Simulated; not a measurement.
## C2H9AlS: single-point calculation

C2H9AlS, computed with RKS PBE0-D4/def2-TZVPP.

The geometry is the reactant side of a reaction. The reaction was set up to form Al1–H6 and S2–H5 and to break Al1–S2 and H5–H6 (atoms counted from 1 in the order of the input); sticks are drawn by distance alone. The geometry comes from this level: PBE0-D4/def2-TZVP.

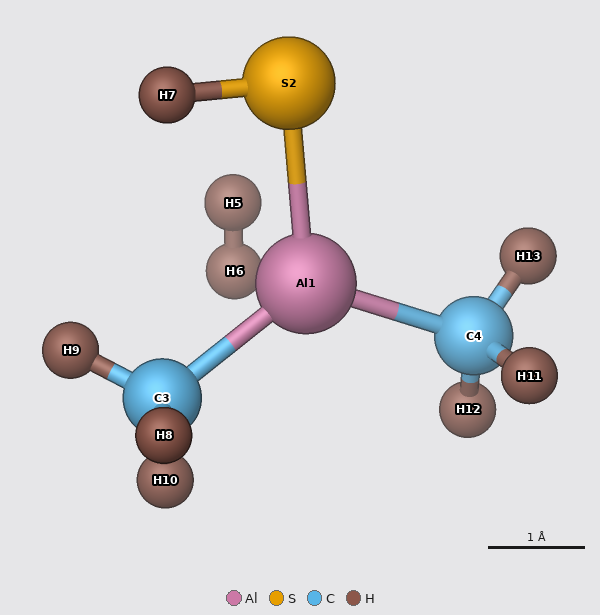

**Figure 1.** The structure as given in the input (ball-and-stick view, seen at a tilt; atoms are numbered from 1 in the order of the input). Sticks mark near contacts. Bond lengths as drawn: Al–C 1.95 Å, Al–S 2.20 Å, C–H 1.09 to 1.10 Å, H–H 0.75 Å and H–S 1.34 Å.

## Input file
```yaml
crystal:
  periodic: [false, false, false]
  atoms:
    - {symbol: Al, position_ang: [0.395037, 0.138255, 0.157329]}
    - {symbol: S, position_ang: [2.041688, 1.345734, -0.670133]}
    - {symbol: C, position_ang: [-1.212716, 1.044896, 0.789077]}
    - {symbol: C, position_ang: [0.765918, -1.761539, 0.379794]}
    - {symbol: H, position_ang: [-0.346697, -0.068853, -2.233594]}
    - {symbol: H, position_ang: [-0.939529, -0.450438, -1.972694]}
    - {symbol: H, position_ang: [1.377729, 2.508490, -0.560279]}
    - {symbol: H, position_ang: [-1.069827, 1.402216, 1.814664]}
    - {symbol: H, position_ang: [-1.465472, 1.916066, 0.178843]}
    - {symbol: H, position_ang: [-2.078948, 0.376992, 0.800597]}
    - {symbol: H, position_ang: [1.138054, -1.961628, 1.390424]}
    - {symbol: H, position_ang: [-0.131906, -2.371876, 0.245328]}
    - {symbol: H, position_ang: [1.526569, -2.118214, -0.319356]}
basis:
  gaussian: {orbitals: def2-TZVPP}
hamiltonian: {xc: pbe0, dispersion: d4}
output: {orbitals: {seedname: orbitals}}
```

Launched with:
```bash
dft run in.yaml --threads 4 --pin off --events-out ev --progress --plain --max-ram 9574MiB
```

## Log
```
Functional definition: PBE0
  name "PBE0"
  cite "Adamo & Barone, J. Chem. Phys. 110, 6158 (1999) doi:10.1063/1.478522"
  cite "Perdew, Burke & Ernzerhof, Phys. Rev. Lett. 77, 3865 (1996) doi:10.1103/PhysRevLett.77.3865"
  parent pbe
  parameter a = 0.25
  parameter kappa = 0.804
  parameter beta = 0.06672455060314922
  exchange = (1 - a)*pbe_x(kappa = kappa, mu = beta*pi^2/3) + a*exact_x
  correlation = pbe_c(beta = beta)
1506 factors; their error is unknown
mean field evaluation 1: about -19634.6061 eV, gradient 7.1e1 eV
mean field evaluation 2: about -19630.9824 eV, gradient 7.4e1 eV
mean field evaluation 4: about -19645.9351 eV, gradient 3.1e0 eV
mean field evaluation 8: about -19645.9582 eV, gradient 2.8e-2 eV
mean field evaluation 16: about -19645.9690 eV, gradient 5.0e-5 eV
mean field -19645.96899242 eV, -721.9760439554 hartree, gradient 5.0e-5 eV, S^2 0.000000; 0 other end points of the search recorded, 0 dependent functions left out
reference -19645.96902795 eV, -721.9760452610 hartree; 25, 25 occupied and 247, 247 virtual orbitals, 1506 factors
Total energy: -19646.18206467 eV, -721.9838742162 hartree
```

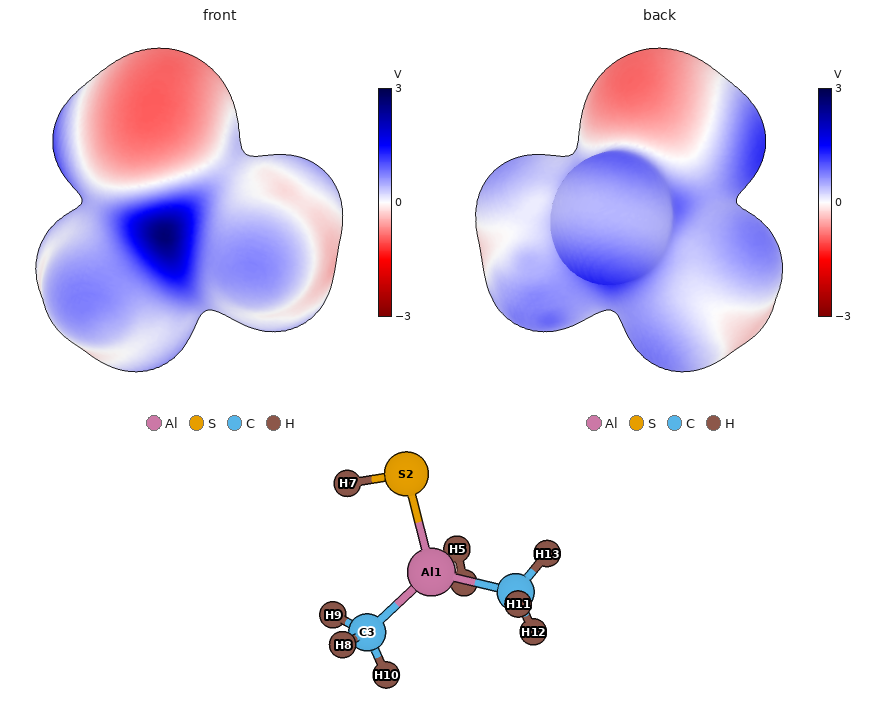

**Figure 2.** The molecular electrostatic potential painted on the density surface at 0.002 e/bohr³, seen at a tilt and from behind; red is negative and blue positive. The bare structure is drawn below in the same view.

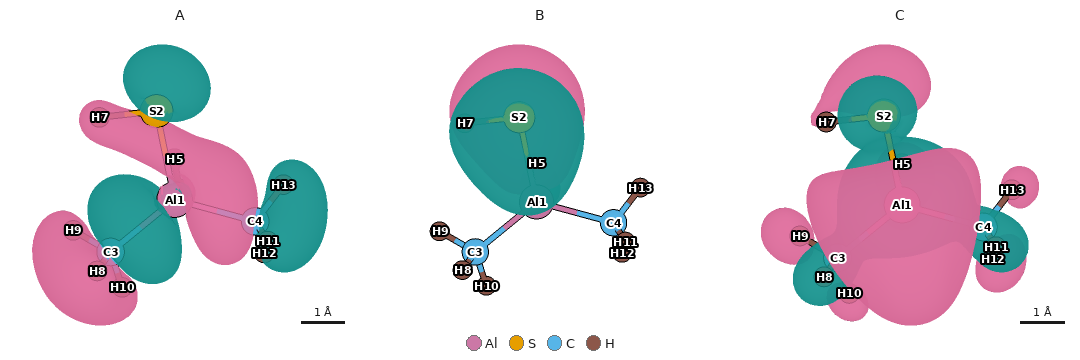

**Figure 3.** Three frontier orbitals at ±0.06 Å⁻³ᐟ² (teal and pink are the two phases). A is the HOMO−1 (−7.88 eV). Its weight (Hirshfeld) is mainly on C3 (35 %), C4 (20 %), Al1 (20 %) and S2 (10 %). B is the HOMO (−7.36 eV). C is the LUMO (−0.02 eV). It lies mainly on Al1 (55 %) and S2 (15 %). The HOMO–LUMO gap is 7.34 eV between the orbital energies.

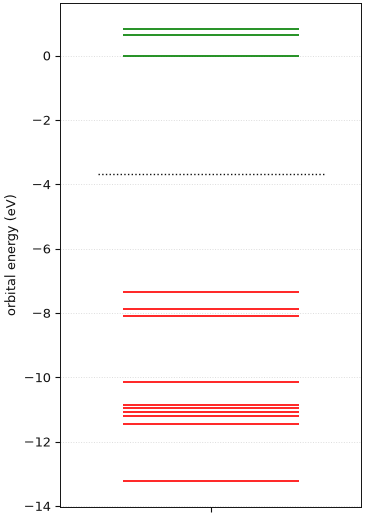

**Figure 4.** Orbital energies near the frontier; the dotted line parts filled from empty levels, and levels within 0.02 eV of each other stand side by side. Highest filled −7.36 eV, lowest empty −0.02 eV, 7.34 eV apart.

## Key numbers

- outcome: converged
- total energy: −19646.1821 eV
- mean-field energy: −19645.9690 eV
- dispersion energy: −0.2130 eV
- SCF solution under orbital rotations: stable
- HOMO: −7.36 eV
- LUMO: −0.02 eV
- hardware: 4 threads of Arm Neoverse V2, 23 GiB of memory available, shared host
- wall time: 3.1 s (CPU time 11 s)
- peak memory: 0.69 GiB
